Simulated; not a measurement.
# LaBe13: from the listed structure to its properties, part 3 of 3

The task, for LaBe13: relax cell and atoms and compute bands, density of states and charges.

DFT r2SCAN, scalar-relativistic, plane waves, PAW.

### 4 Bands, states and charges

The input, input.yaml:

```yaml
crystal:
  lattice:
    - [0.0, 5.2039836568, 5.2039836568]
    - [5.2039836568, 0.0, 5.2039836568]
    - [5.2039836568, 5.2039836568, 0.0]
  atoms:
    - { symbol: La, position: [0.25, 0.25, 0.25] }
    - { symbol: La, position: [0.75, 0.75, 0.75] }
    - { symbol: Be, position: [0.5, 0.5, 0.5] }
    - { symbol: Be, position: [0.0, 0.0, 0.0] }
    - { symbol: Be, position: [0.7866382518, 0.5633627926, 0.2133617482] }
    - { symbol: Be, position: [0.2133617482, 0.4366372074, 0.7866382518] }
    - { symbol: Be, position: [0.5633627926, 0.7866382518, 0.4366372074] }
    - { symbol: Be, position: [0.4366372074, 0.2133617482, 0.5633627926] }
    - { symbol: Be, position: [0.2866382518, 0.9366372074, 0.7133617482] }
    - { symbol: Be, position: [0.7133617482, 0.0633627926, 0.2866382518] }
    - { symbol: Be, position: [0.9366372074, 0.2866382518, 0.0633627926] }
    - { symbol: Be, position: [0.0633627926, 0.7133617482, 0.9366372074] }
    - { symbol: Be, position: [0.2133617482, 0.7866382518, 0.5633627926] }
    - { symbol: Be, position: [0.7866382518, 0.2133617482, 0.4366372074] }
    - { symbol: Be, position: [0.4366372074, 0.5633627926, 0.7866382518] }
    - { symbol: Be, position: [0.5633627926, 0.4366372074, 0.2133617482] }
    - { symbol: Be, position: [0.7133617482, 0.2866382518, 0.9366372074] }
    - { symbol: Be, position: [0.2866382518, 0.7133617482, 0.0633627926] }
    - { symbol: Be, position: [0.0633627926, 0.9366372074, 0.2866382518] }
    - { symbol: Be, position: [0.9366372074, 0.0633627926, 0.7133617482] }
    - { symbol: Be, position: [0.5633627926, 0.2133617482, 0.7866382518] }
    - { symbol: Be, position: [0.4366372074, 0.7866382518, 0.2133617482] }
    - { symbol: Be, position: [0.7866382518, 0.4366372074, 0.5633627926] }
    - { symbol: Be, position: [0.2133617482, 0.5633627926, 0.4366372074] }
    - { symbol: Be, position: [0.9366372074, 0.7133617482, 0.2866382518] }
    - { symbol: Be, position: [0.0633627926, 0.2866382518, 0.7133617482] }
    - { symbol: Be, position: [0.2866382518, 0.0633627926, 0.9366372074] }
    - { symbol: Be, position: [0.7133617482, 0.9366372074, 0.0633627926] }
basis:
  ecutwfc: 500
kpoints:
  mp_grid: { grid: [6, 6, 6] }
  band_path:
    path:
      - [[0.0, 0.0, 0.0], [0.5, 0.0, 0.5], [0.625, 0.25, 0.625]]
      - [[0.375, 0.375, 0.75], [0.0, 0.0, 0.0], [0.5, 0.5, 0.5], [0.5, 0.25, 0.75], [0.5, 0.0, 0.5]]
    npoints: 10
hamiltonian:
  xc: r2scan
scf:
  occupations: { method: gaussian, width: 0.1 }
  n_extra_bands: 70
output:
  forces: true
  stress: true
  eigenvalues: true
  populations: true
  dos: { projected: true, de: 0.02, nscf_kmesh: { grid: [9, 9, 9] } }
  bader: false
  write_density: true
  write_potential: true
  elf: true
  volumetric_format: npy
```

Started as:

```bash
dft run input.yaml --threads 8 --pin off --max-ram 22528MiB --backend cpu --events-out ev --progress --plain --runs-dir out
```

Log:

```text
Warning: RAYON_NUM_THREADS=8 ignored (pool sized by the plan → 8); use --threads N
La: projections on atomic orbitals take those of the free atom [Kr 4d10] 4f0 5s2 5p6 5d1 6s2, of charge +0.00 (hamiltonian.pseudopotentials.projection_atoms); the dataset's partial waves leave at most 1.9e-5 of an orbital's norm unspanned inside its sphere
scf.n_extra_bands = 70 over 37 filled bands (N_el = 74.0): the run solves 107 bands
Engine: dft, aarch64-unknown-linux-gnu
Pseudopotentials: kind: paw
Pseudopotential: La, paw, valence charge 11, recommended cutoff 500 eV (meta_gga), La.paw
Pseudopotential: Be, paw, valence charge 2, recommended cutoff 500 eV (meta_gga), Be.paw
Functional definition: r2SCAN
  parameter k0 = 0.174
  parameter k1 = 0.065
  parameter a1 = 4.9479
  exchange = r2scan_x(k0 = k0, k1 = k1, a1 = a1)
  correlation = r2scan_c
Crystal: 28 atoms, lattice volume = 281.863 Å³
Basis set: ecut = 500 eV, 7239 PW (Γ), exchange–correlation on 216×216×216 points (64 copies of the dense FFT grid, shifted against one another)
Bands: 107, of which v1, the nominal top of the filled ones, is band 37 counted from 1 (36 counted from 0)
Symmetry: 48 space group operations
Space group: Fm-3c (ITA 226), of the structure as read, at distance tolerance 6.6e-5 Å
k-points: 16 of 216
Non-local potential: La, projectors of the file, l = 0: 3, l = 1: 2, l = 2: 2, l = 3: 3
Non-local potential: Be, projectors of the file, l = 0: 2, l = 1: 2, l = 2: 1
PAW form: soft (Blöchl's): semilocal exchange-correlation on the pseudo side does not see the compensation charge
PAW frozen core: La, regenerated for the run's functional (the file was generated under x = pbe(κ = 0.804, μ = 0.2195149727645171), c = pbe(β = 0.06672455060314922))
PAW frozen core: Be, regenerated for the run's functional (the file was generated under x = pbe(κ = 0.804, μ = 0.2195149727645171), c = pbe(β = 0.06672455060314922))
PAW one-centre angular grid: La, 974 points (default); XC on 160 Gauss nodes
PAW one-centre angular grid: Be, 302 points (default); XC on 255 of its mesh's 2635 points in the sphere
Initial density: superposition of atomic densities (neutral atoms: chi_scale 0, normalization atom), corrected by the library's trained network
Initial wavefunctions: pseudopotential atomic-orbital guess
Functional: x = r2scan, c = r2scan; τ floored in thin density (d = 2e-4 eV/Å³)
SCF iter   1: F=—  HF=-14959.834678 eV  |F-HF|=—  |Δ(HF+E_count)|=         —  Δρ=4.41e-3  dr2=5.89e-2  dr2_τ=6.77e-1  ethr=1.77e-3  ⟨swp⟩=7.4  Hψ=10097  notcnv=0  defer=465
preconditioner: auto → Kerker (q_TF=auto, 2.183 Å⁻¹)  [metal: Δε(μ)=0.048 eV  Ē_g=12.929 eV  σ=0.100 eV  W_gap=0.26  n_scr=58 (ndim 8)  ℏωp=18.5 eV  f_vac=0.000  D(μ)=4.87/eV (n_scr^D=26)]
SCF iter   2: F=—  HF=-14960.101261 eV  |F-HF|=—  |Δ(HF+E_count)|=   2.67e-1  Δρ=3.03e-3  dr2=2.28e-2  dr2_τ=5.45e-4  ethr=7.96e-5  ⟨swp⟩=2.0  Hψ=2686  notcnv=0  defer=1010
SCF iter   3: F=—  HF=-14960.103561 eV  |F-HF|=—  |Δ(HF+E_count)|=   2.30e-3  Δρ=2.93e-4  dr2=2.86e-4  dr2_τ=1.50e-4  ethr=3.08e-5  ⟨swp⟩=2.0  Hψ=1404  notcnv=0  defer=1010
SCF iter   4: F=—  HF=-14960.103931 eV  |F-HF|=—  |Δ(HF+E_count)|=   3.70e-4  Δρ=1.02e-4  dr2=3.62e-5  dr2_τ=3.16e-6  ethr=3.86e-7  ⟨swp⟩=2.0  Hψ=1299  notcnv=0  defer=1010
SCF iter   5: F=—  HF=-14960.103912 eV  |F-HF|=—  |Δ(HF+E_count)|=   1.94e-5  Δρ=2.18e-5  dr2=2.22e-6  dr2_τ=1.49e-7  ethr=4.89e-8  ⟨swp⟩=2.2  Hψ=1681  notcnv=0  defer=1010
SCF iter   6: F=—  HF=-14960.103912 eV  |F-HF|=—  |Δ(HF+E_count)|=   5.24e-9  Δρ=4.67e-6  dr2=1.56e-7  dr2_τ=4.24e-9  ethr=3.00e-9  ⟨swp⟩=2.5  Hψ=1393  notcnv=0  defer=1010
SCF iter   7: F=-14960.103912 eV  HF=-14960.103912 eV  |F-HF|=6.42e-9  |Δ(HF+E_count)|=   2.62e-9  Δρ=1.37e-6  dr2=1.20e-8  dr2_τ=1.36e-10  ethr=1.35e-10  ⟨swp⟩=15.1  Hψ=12310  notcnv=0
SCF 1 converged in 7 iterations: F = -14960.103912 eV  dr2 = 1.20e-8
NSCF: frozen V_eff on 62 k-points
NSCF: frozen V_eff on 35 k-points
SCF converged after 7 iterations
Free energy (F): -14960.103912 eV
Harris-Foulkes:  -14960.103912 eV  (|F-HF|=6.42e-9)
Internal energy: -14960.079450 eV  (E = F + TS)
E sigma→0 (E₀):  -14960.091681 eV
Entropy (-TS):   -0.024462 eV (-0.874 meV/atom)
Fermi energy:    8.200405 eV
--- Per-component energies (eV) ---
  E_band       = 40.907426
  E_kinetic    = 913.213356
  E_local      = -658.940290  (includes V_loc(G=0)·N_el)
  E_nonlocal   = 297.342357
  E_hartree    = 252.089387
  E_xc         = -753.654768
  E_vxc        = -894.678833  (∫ρ·V_xc dr)
  E_paw        = -12457.666389  (= ΣΔE_a)
  E_vpaw       = -158.444662  (= ΣTr[D̂ρ^β])
  E_aug_tail   = -0.000009  (compensation charges beyond the density's cutoff)
  E_vtau       = 38.238277  (kinetic-family band-sum trace: ∫τ·v_τ [+ j·A + Jᵃ·Aᵃ] dr)
  E_ewald      = -2552.287416
  E_core_change = -0.175678  (= ΣΔE_core)
  E_smearing   = -0.024462  (= −TS)
  E_closure    = -0.000000  (closes the sum)
  Σ components = -14960.103912   (vs F -14960.103912, Δ=0.00e0)
--- Forces (eV/Å), atoms counted from 1 ---
  atom   1  La     0.00000000     0.00000000    -0.00000000
  atom   2  La     0.00000000     0.00000000     0.00000000
  atom   3  Be     0.00000000    -0.00000000     0.00000000
  atom   4  Be     0.00000000     0.00000000     0.00000000
  atom   5  Be    -0.00047673    -0.00000000    -0.00078859
  atom   6  Be     0.00047673     0.00000000     0.00078859
  atom   7  Be     0.00047673     0.00000000    -0.00078859
  atom   8  Be    -0.00047673     0.00000000     0.00078859
  atom   9  Be     0.00078859     0.00000000     0.00047673
  atom  10  Be    -0.00078859    -0.00000000    -0.00047673
  atom  11  Be    -0.00078859    -0.00000000     0.00047673
  atom  12  Be     0.00078859     0.00000000    -0.00047673
  atom  13  Be    -0.00078859    -0.00047673    -0.00000000
  atom  14  Be     0.00078859     0.00047673     0.00000000
  atom  15  Be    -0.00078859     0.00047673     0.00000000
  atom  16  Be     0.00078859    -0.00047673     0.00000000
  atom  17  Be     0.00047673     0.00078859     0.00000000
  atom  18  Be    -0.00047673    -0.00078859     0.00000000
  atom  19  Be     0.00047673    -0.00078859     0.00000000
  atom  20  Be    -0.00047673     0.00078859     0.00000000
  atom  21  Be     0.00000000    -0.00078859    -0.00047673
  atom  22  Be    -0.00000000     0.00078859     0.00047673
  atom  23  Be     0.00000000    -0.00078859     0.00047673
  atom  24  Be    -0.00000000     0.00078859    -0.00047673
  atom  25  Be     0.00000000     0.00047673     0.00078859
  atom  26  Be    -0.00000000    -0.00047673    -0.00078859
  atom  27  Be    -0.00000000     0.00047673    -0.00078859
  atom  28  Be     0.00000000    -0.00047673     0.00078859
  max |Σ_I F_I| component: 2.42e-17 eV/Å
--- Stress (GPa, compression-positive) ---
        0.005449       0.000000       0.000000
        0.000000       0.005449       0.000000
        0.000000       0.000000       0.005449
  P = ⅓ Tr σ = 0.0054 GPa (0.054 kbar)
--- Band table (eV; the first three rows and the last of 16) ---
  k-point 0: bands = ["-24.5146", "-24.5098", "-8.1191", "-8.1191", "-8.1191", "-8.0441", "-8.0441", "-8.0441", "-2.2091", "-0.2767", "0.3796", "0.3796", "0.3796", "1.9269", "1.9269", "2.5510", "2.5510", "2.5510", "3.2654", "3.2654", "3.2654", "3.4228", "4.9137", "5.6808", "5.6808", "5.6808", "5.7195", "5.7195", "6.4104", "6.4104", "6.4104", "7.2151", "7.2151", "7.2151", "8.2604", "8.2604", "8.2604", "9.2543", "9.2543", "9.2543", "9.6347", "9.6347", "9.6347", "9.8226", "9.8226", "9.9734", "10.3981", "10.3981", "10.3981", "10.5782", "11.1516", "11.1516", "11.2959", "11.6403", "11.6403", "11.6403", "11.8041", "11.8041", "11.8041", "12.3577", "12.3577", "12.3577", "12.3779", "12.3779", "12.3779", "12.6951", "13.1673", "13.1673", "13.1673", "14.1489", "14.1489", "14.1489", "14.1921", "15.8468", "15.8468", "15.8468", "16.4654", "16.4654", "17.1743", "17.1743", "17.1743", "17.8878", "17.8878", "17.8878", "18.0975", "18.0975", "18.2390", "18.2390", "18.2390", "18.3168", "18.3168", "18.7992", "19.2640", "19.2640", "19.2640", "19.3415", "19.4651", "19.4651", "19.4651", "20.1309", "20.1309", "20.1309", "20.7822", "20.7822", "20.7822", "21.6195", "21.6195"]
  k-point 1: bands = ["-24.5143", "-24.5101", "-8.1157", "-8.1145", "-8.1145", "-8.0510", "-8.0495", "-8.0495", "-2.1072", "-0.5861", "0.4422", "0.4422", "0.7414", "1.6202", "1.6202", "2.0926", "2.9910", "2.9910", "3.0352", "3.3257", "3.3257", "3.9505", "5.2166", "5.2166", "5.3806", "5.7379", "5.7633", "5.7633", "6.3669", "6.3669", "6.4117", "6.7629", "7.1465", "7.1465", "7.7818", "8.1252", "8.1252", "8.6596", "8.8681", "8.8681", "9.6071", "9.6071", "9.9871", "10.2725", "10.4998", "10.4998", "10.5648", "10.6372", "10.6372", "10.9497", "11.3722", "11.5017", "11.5017", "11.6090", "11.7015", "11.7015", "11.8162", "11.8162", "11.8951", "12.3390", "12.3969", "12.3969", "12.4141", "12.4141", "12.4375", "12.7334", "13.3530", "13.3597", "13.3597", "14.3316", "14.3316", "14.3553", "14.5709", "15.1890", "15.3332", "15.3332", "15.9028", "16.4963", "16.4963", "16.8789", "16.8789", "17.3916", "17.3916", "17.7759", "17.7759", "17.8076", "17.9547", "18.1076", "18.1076", "18.2617", "18.5155", "18.5155", "19.1081", "19.1081", "19.4996", "19.5749", "19.5749", "19.8160", "19.8805", "20.0008", "20.0008", "20.6107", "20.6107", "20.6111", "20.9172", "21.1672", "21.3930"]
  k-point 2: bands = ["-24.5134", "-24.5110", "-8.1053", "-8.1015", "-8.1015", "-8.0684", "-8.0640", "-8.0640", "-1.8269", "-1.0174", "0.6193", "0.6193", "1.1160", "1.2228", "1.2228", "1.5608", "3.0948", "3.5195", "3.5195", "3.7528", "3.7528", "4.5315", "4.5315", "4.5612", "5.2732", "5.6567", "5.6567", "6.0187", "6.0580", "6.0580", "6.3692", "6.6447", "6.7904", "6.7904", "7.3076", "7.8699", "8.0364", "8.0364", "8.4207", "8.4207", "10.2270", "10.3332", "10.3332", "10.4132", "10.9232", "10.9232", "11.0033", "11.1713", "11.1713", "11.3641", "11.4645", "11.5159", "11.5793", "11.5793", "11.9131", "11.9131", "12.0799", "12.2324", "12.2324", "12.2753", "12.4903", "12.4903", "12.5978", "12.6649", "12.6649", "12.7234", "13.7529", "13.7529", "13.7891", "14.3407", "14.4916", "14.5523", "14.5523", "14.9194", "14.9194", "15.3231", "15.3567", "15.3567", "15.7301", "16.1762", "16.1762", "16.4541", "16.9886", "16.9886", "17.2912", "17.6135", "17.6135", "17.9253", "18.0259", "18.0259", "18.5723", "18.5723", "18.6937", "18.6937", "18.9113", "19.2351", "19.5989", "19.5989", "19.8819", "19.8819", "20.1298", "20.6179", "20.6179", "21.1410", "21.3144", "21.3874", "21.3874"]
  k-point 15: bands = ["-24.5126", "-24.5118", "-8.1436", "-8.1360", "-8.1086", "-8.0604", "-8.0340", "-8.0301", "-1.3309", "-1.1737", "-0.2189", "0.1546", "0.7473", "1.5202", "2.4613", "2.6397", "2.8837", "3.2063", "3.4099", "3.4188", "4.4109", "4.5017", "4.5677", "4.8377", "4.8435", "4.8849", "5.4272", "5.6190", "5.7123", "5.9055", "6.2066", "6.4482", "6.5529", "6.9511", "7.0973", "7.2259", "8.2816", "8.3585", "9.0215", "9.3401", "9.7479", "9.9330", "10.5042", "10.5296", "10.6620", "10.9931", "11.0644", "11.3233", "11.4529", "11.4583", "11.5537", "11.5628", "11.7126", "11.7252", "11.9051", "11.9590", "12.0502", "12.3432", "12.3467", "12.5379", "12.6131", "12.7995", "13.0678", "13.3531", "13.6073", "13.7211", "13.7932", "13.8539", "14.0655", "14.1570", "14.2835", "14.5564", "14.6015", "14.8372", "15.0379", "15.1866", "15.4369", "15.5048", "15.6074", "16.1273", "16.1555", "16.6015", "16.7059", "16.9247", "16.9527", "16.9843", "16.9850", "17.1470", "17.4047", "17.6522", "17.9900", "18.1096", "18.3807", "18.5089", "18.6072", "18.8997", "18.9782", "19.0242", "19.2405", "19.6213", "20.2138", "20.3482", "20.4247", "20.5510", "20.7225", "20.7276", "20.8717"]
--- Löwdin populations: 28 sites ---
  site symbol       q [e]
     0     La     12.9199
     1     La     12.9199
     2     Be      1.3364
     3     Be      1.3364
     4     Be      1.1747
     5     Be      1.1747
     6     Be      1.1747
     7     Be      1.1747
     8     Be      1.1747
     9     Be      1.1747
    10     Be      1.1747
    11     Be      1.1747
    12     Be      1.1747
    13     Be      1.1747
    14     Be      1.1747
    15     Be      1.1747
    16     Be      1.1747
    17     Be      1.1747
    18     Be      1.1747
    19     Be      1.1747
    20     Be      1.1747
    21     Be      1.1747
    22     Be      1.1747
    23     Be      1.1747
    24     Be      1.1747
    25     Be      1.1747
    26     Be      1.1747
    27     Be      1.1747
  spilling = 0.233707 (of n_electrons = 74.000000)
```

It took 40 s on 8 threads of Arm Neoverse V2, shared host; peak memory 3 GiB.

By site:

```
atom  Löwdin electrons
 La1             12.92
 La2             12.92
 Be3              1.34
 Be4              1.34
 Be5              1.17
 Be6              1.17
 Be7              1.17
 Be8              1.17
 Be9              1.17
Be10              1.17
Be11              1.17
Be12              1.17
Be13              1.17
Be14              1.17
Be15              1.17
Be16              1.17
Be17              1.17
Be18              1.17
Be19              1.17
Be20              1.17
Be21              1.17
Be22              1.17
Be23              1.17
Be24              1.17
Be25              1.17
Be26              1.17
Be27              1.17
Be28              1.17
```

The Löwdin counts miss 17.29 of the 74 electrons, which the atomic orbitals do not span, so they are no charges.

From bands.tsv, the levels nearest the Fermi level at the path's corners, in eV from the Fermi level:

```
point  band 34  band 35  band 36  band 37  band 38  band 39  band 40  band 41
    Γ    -0.98     0.06     0.06     0.06     1.05     1.05     1.05     1.43
    X    -1.10    -0.96    -0.86    -0.49    -0.49     0.60     1.27     1.46
    U    -1.27    -1.26    -0.98    -0.58     0.50     1.20     1.37     1.49
    K    -1.27    -1.26    -0.98    -0.58     0.50     1.20     1.37     1.49
    Γ    -0.98     0.06     0.06     0.06     1.05     1.05     1.05     1.43
    L    -1.33    -0.93    -0.93    -0.05    -0.05    -0.05    -0.05     2.18
    W    -1.34    -1.10    -1.10     0.53     0.53     0.58     0.58     1.99
    X    -1.10    -0.96    -0.86    -0.49    -0.49     0.60     1.27     1.46
```

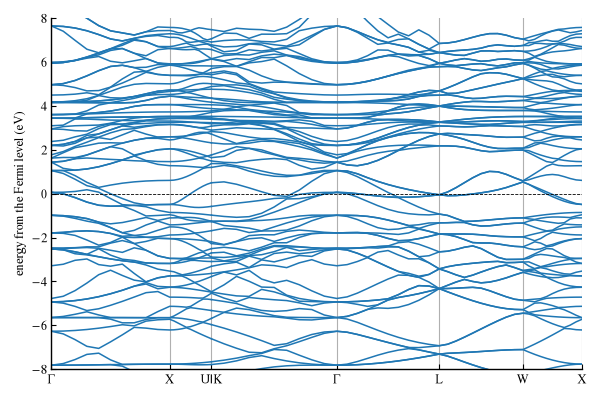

Bands along the path. Deeper bands lie below the window drawn.

States per cell in windows of 1 eV, from dos.tsv and pdos.tsv (zero at the Fermi level):

```csv
from,to,total,La 5d,La 4f,Be 2s
-8,-7,5.51,0.24,0.01,4.71
-7,-6,3.59,0.17,0.01,3.00
-6,-5,4.79,0.32,0.01,3.52
-5,-4,6.97,0.80,0.02,4.86
-4,-3,7.44,1.11,0.04,4.23
-3,-2,10.50,1.59,0.10,3.70
-2,-1,10.10,1.82,0.12,1.28
-1,0,4.17,1.28,0.07,0.50
0,1,4.40,1.28,0.16,0.46
1,2,5.45,0.98,0.87,0.99
2,3,10.62,1.36,3.80,1.43
3,4,20.15,1.11,14.94,0.85
4,5,14.64,1.30,6.07,2.17
5,6,8.94,1.01,0.77,2.00
```

Below -8 eV lie 21 or so more states.

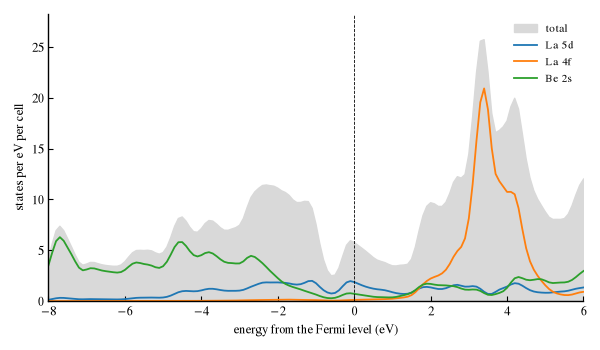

Total and projected density of states, smoothed over about 0.40 eV.

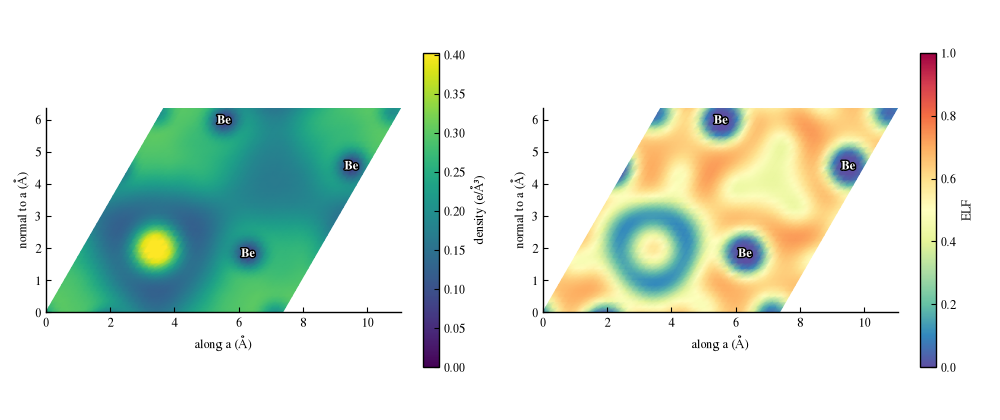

Density (left) and ELF (right) in a lattice plane of the grid's cell (edges 7.36 and 7.36 Å, at 0.063 of the third edge), which holds Be. Only atoms in the plane are labelled; the density scale stops at 0.40 e/Å³. Both are smooth fields of the valence electrons: close to the nuclei they are not physical.

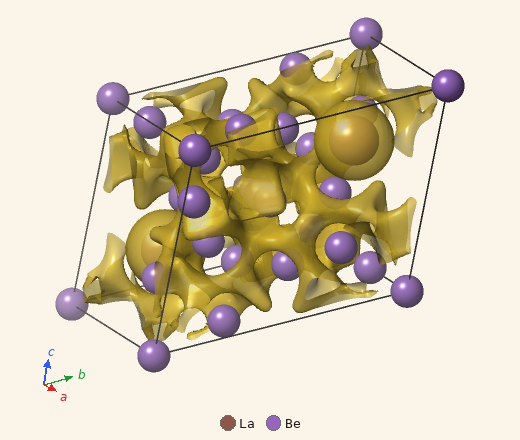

Surface of ELF = 0.65, drawn in one cell.

Outside the cores ELF peaks at 0.74 on the Be–Be line, 1.1 Å from Be; 0.71 between the atoms, 1.2 Å from Be.

### 5 Results

What follows sums up all 3 parts. Changes of volume or cell count from the first structure of part 1.

```
                   quantity                                                                         value
relaxed cell (conventional)  a = 10.408 Å, b = 10.408 Å, c = 10.408 Å, α = 90.00°, β = 90.00°, γ = 90.00°
       space group (0.01 Å)                                                               Fm-3c (No. 226)
                     volume                                                                 10.07 Å³/atom
                        gap                                                                  none (metal)
  states at the Fermi level                                                          3.97 per eV per cell
```

In words: The volume hardly moved (+0.0 %). Measured lattice constant a of LaBe13: 10.506 Å (300 K; powder; “Observation of Low-Energy Einstein Phonon and Superconductivity in Single-Crystalline LaBe13”, 2017, arxiv:1701.04539). This calculation gives 10.408 Å (-0.9 %). 2 values of this kind are on record (10.491 to 10.506 Å); this one was drawn at random among those near their median, those with a stated uncertainty first. That is the cell relaxed with r2SCAN, without thermal expansion or zero-point motion. Bands cross the Fermi level: a metal at this level of theory. These runs have no spin-orbit coupling; with La it would split and shift bands.
